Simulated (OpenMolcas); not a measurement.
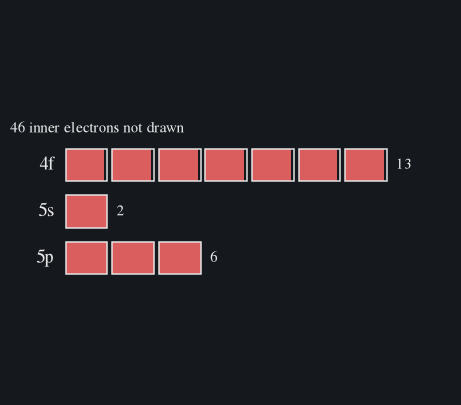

The outer shells of the leading configuration of the lowest level: a box for each of the 2l + 1 orbitals, shaded by the share of the shell that is filled, with the electron count at the right.

## Multiconfigurational calculation for Yb³⁺

System: Yb³⁺, among 6 point charges of −0.5 e at 3.04 Å, tetragonal octahedron (D4h), axial distortion 0.94, whose field is part of the energies.
Method: state-averaged SS-CASPT2, IPEA shift 0.25, imaginary shift 0.1 hartree, closed shells 5s 5p correlated, active space 13 electrons in the shell 4f, basis ANO-RCC-VTZP, DKH2 scalar Hamiltonian, spin-orbit coupling by RASSI with atomic mean-field integrals (OpenMolcas).

## Input
```
&GATEWAY
Coord
1

Yb 0.0 0.0 0.0
Basis=ANO-RCC-VTZP
Group=XYZ
NoMove
AngMom=0.0 0.0 0.0
AMFI
XField
3 Angstrom 0
3.040000 0.000000 0.000000 -0.500000
0.000000 3.040000 0.000000 -0.500000
0.000000 0.000000 2.857600 -0.500000
&SEWARD
&RASSCF
FileOrb=start.orb
Symmetry=2
Spin=2
nActEl=13 0 0
Inactive=15 12
Ras2=0 7
CIRoot=7 7 1
SDav=7
CIMx=300
Iter=120 100
PrWF=0.3
OrbListing=Nothing
MaxOrb=0
>>> COPY $Project.JobIph JOB001
&RASSI
NrOfJobIphs=1 7
1 2 3 4 5 6 7
IphNames
JOB001
EJob
SpinOrbit
DIPRint=1.0
SOCoupling=1000.0
Subsets=2
Property=9
'ANGMOM' 1 'ANGMOM' 2 'ANGMOM' 3 'MLTPL  1' 1 'MLTPL  1' 2 'MLTPL  1' 3
'AMFI' 1 'AMFI' 2 'AMFI' 3
SOProperty=3
'ANGMOM' 1 'ANGMOM' 2 'ANGMOM' 3
>>> COPY JOB001 $Project.JobIph
&CASPT2
Multistate=7 1 2 3 4 5 6 7
NoMult
Frozen=14 9
IPEA=0.25
Imaginary=0.1
MaxIter=60
WThr=0.0 0.3 0.05
PrWF=0.5
NoMix
```

The file start.orb holds starting orbitals from an earlier step. A driver script formed the levels outside the program, from RASSI's spin-orbit matrix and the CASPT2 energies (for multi-state variants, the effective Hamiltonian), averaged over the components of each term or state. The log and the time are those of the CASPT2 step.

Hardware: 1 thread of Arm Neoverse V1, 24 GiB of memory available, shared host.

Command:
```bash
OMP_NUM_THREADS=1 MOLCAS_MEM=2252 MOLCAS_PROJECT=a pymolcas a.inp > a.log  # once for each step of the input, in one work folder
```

## Output (extracts)
```
--- CASPT2 ---
Orbital specifications:
      -----------------------

      Symmetry species                           1   2
                                                ag  au
      Frozen orbitals                           14   9
      Inactive orbitals                          1   3
      Active orbitals                            0   7
      Secondary orbitals                        36  34
      Deleted orbitals                           0   0
      Number of basis functions                 51  53
Type of calculation                        SS-CASPT2
      Fock operator                              state-specific
      IPEA shift                                 0.25
      Real shift                                 0.00
      Imaginary shift                            0.10
      The input orbitals will be transformed to quasi-canonical
Reference energy:      -14046.6712922032
      E2 (Non-variational):      -1.0108396046
      Shift correction:          -0.0002408042
      E2 (Variational):          -1.0110804088
      Total energy:          -14047.6823726120
      Residual norm:              0.0000000509
      Reference weight:           0.88500
      Contributions to the CASPT2 correlation energy
      Active & Virtual Only:         -0.5264939985
      One Inactive Excited:          -0.3194748587
      Two Inactive Excited:          -0.1648707474
Reference energy:      -14046.6711822021
      E2 (Non-variational):      -1.0110661856
      Shift correction:          -0.0002415112
      E2 (Variational):          -1.0113076968
      Total energy:          -14047.6824898989
      Residual norm:              0.0000006438
      Reference weight:           0.88488
      Contributions to the CASPT2 correlation energy
      Active & Virtual Only:         -0.5265968959
      One Inactive Excited:          -0.3195919196
      Two Inactive Excited:          -0.1648773701
::    CASPT2 Root  1     Total energy: -14047.68237261
::    CASPT2 Root  2     Total energy: -14047.68248990
::    CASPT2 Root  3     Total energy: -14047.68249017
::    CASPT2 Root  4     Total energy: -14047.68179913
::    CASPT2 Root  5     Total energy: -14047.68167218
::    CASPT2 Root  6     Total energy: -14047.68213155
::    CASPT2 Root  7     Total energy: -14047.68213155
```

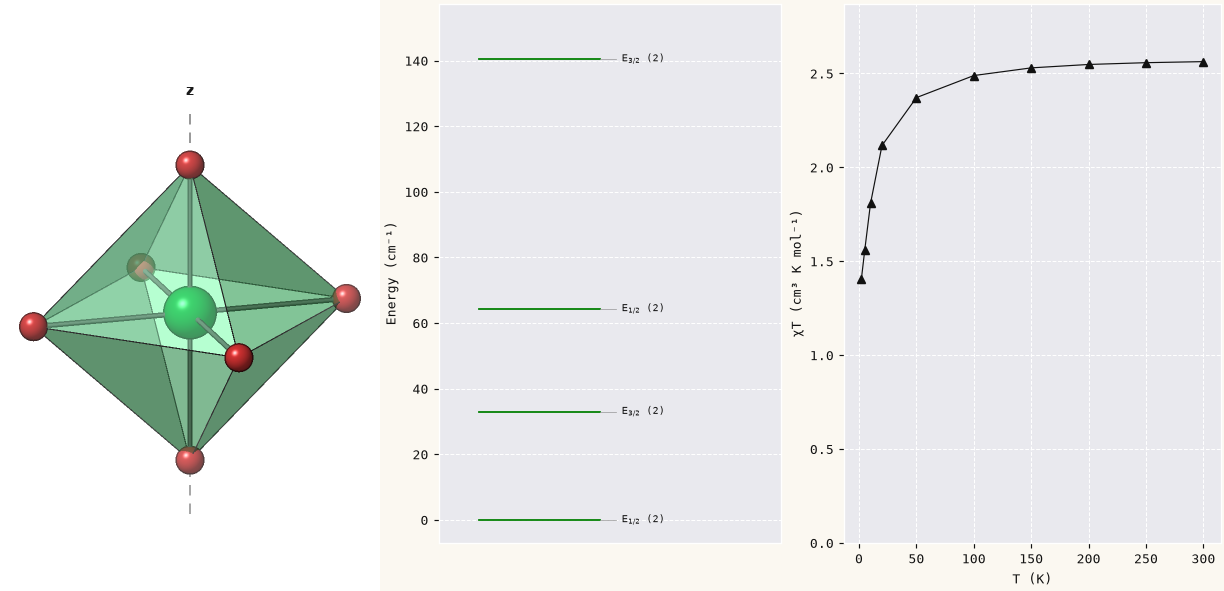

Yb³⁺ (4f¹³) among 6 point charges of −0.5 e at 3.04 Å, arranged as: tetragonal octahedron (D4h), axial distortion 0.94, with its levels and susceptibility. Labels give the representation in O, Td, D4 or D3 as the site allows (double group for half-integer spin) where it could be assigned and, in brackets, the degeneracy; spin-free states, where drawn, share the zero of the spin-orbit levels. Powder susceptibility by Van Vleck's formula. The ground level is E₁/₂, a Kramers doublet, 100 % from states of spin multiplicity 2, effective J = 3.50, with |mJ| = 1/2 the largest share (98 %). Its principal g values are 1.00, 4.50 and 4.50, easy-plane. The next level lies at 33 cm⁻¹ (E₃/₂). The lowest J multiplet spreads over 140 cm⁻¹. χT is 1.40 cm³ K mol⁻¹ at 2 K and 2.56 at 300 K, an effective moment of 4.53 μB.

## Summary

| quantity | value |
| --- | --- |
| outcome | converged |
| energy of the lowest spin-free term | −14047.68249 hartree |
| energy of the lowest spin-orbit level | −14047.70254 hartree |
| CASPT2 correlation energy | −1.0112 hartree |
| largest spread among components of a term | 0.1 cm⁻¹ |
| lowest reference weight | 0.885 |
| wall time | 3.6 s |

## Remarks

To bear in mind: point charges have no covalency.
